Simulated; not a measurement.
Below: the magnon branches of Ni3Pt, space group Pm-3m.

Method: r²SCAN; plane-wave spin-polarised DFT, collinear, default PAW files, exchange couplings from one run's states. Run with cutoff 500 eV, 10×10×10 k-mesh, Fermi-Dirac occupations, smearing width 0.1 eV, r2SCAN, search for lower states off, 10×10×10 mesh for the sums, bands up to c72, starting moments 0.9 0.9 0.9 0 μB. The run is spin-polarised, with a total moment of 2.85 μB a cell. The program's warnings: stability check not made. Functional: r²SCAN. The state is ferromagnetic and need not be the lowest. Couplings at constrained moments. Moments collapse or turn in other orders of this system. The cell is a computed entry of a database, at its computed volume; whether it is the phase that this substance takes at low temperature was not checked, so the results belong to this structure alone. The program's own search for lower states was off in the run that this rests on.

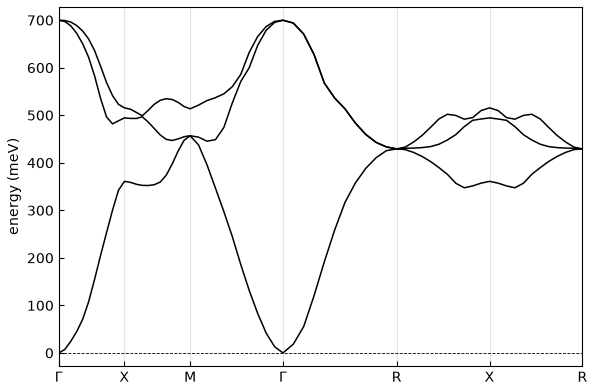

Magnon branches along the path.

Question: Read off the main features.

Without anisotropy a common turn of all spins costs nothing, so the lowest branch starts at zero at Γ. On this path the spectrum ends at 700 meV (at Γ). No branch goes negative on this path.

Adiabatic magnons with no anisotropy gap and no damping. The magnon branches at the labelled points (meV):

```csv
point,branch 1,branch 2,branch 3
Γ,0.0,699.8,699.8
X,360.9,494.4,515.5
M,456.9,456.9,513.5
Γ,0.0,699.8,699.8
R,429.2,429.2,429.2
X,360.9,494.4,515.5
R,429.2,429.2,429.2
```

Run time: 30 min on 2 threads of Arm Neoverse V1, shared host (SCF, exchange couplings and bands, from a saved state, r2SCAN, spin-polarised, Ni3Pt, 4 atoms, k-mesh 10×10×10, cutoff 500 eV). The earlier runs whose files it reads are not counted.

[Logs and program files are shortened in this print: banners, set-up blocks, solver, clock and traceback lines can be left out without a mark of their own.]

[Logs are printed without paths, hosts, clocks, repeated set-up lines and the standing remarks that a program may print on its own settings, such as how far it seeks lower states.]

[Hosts, paths, dates, database ids (printed as entryN), source tags and the programs' standing remarks are cut or masked in the printed files.]

[Where a cell is said to come from a database of computed structures, the database is the Materials Project.]
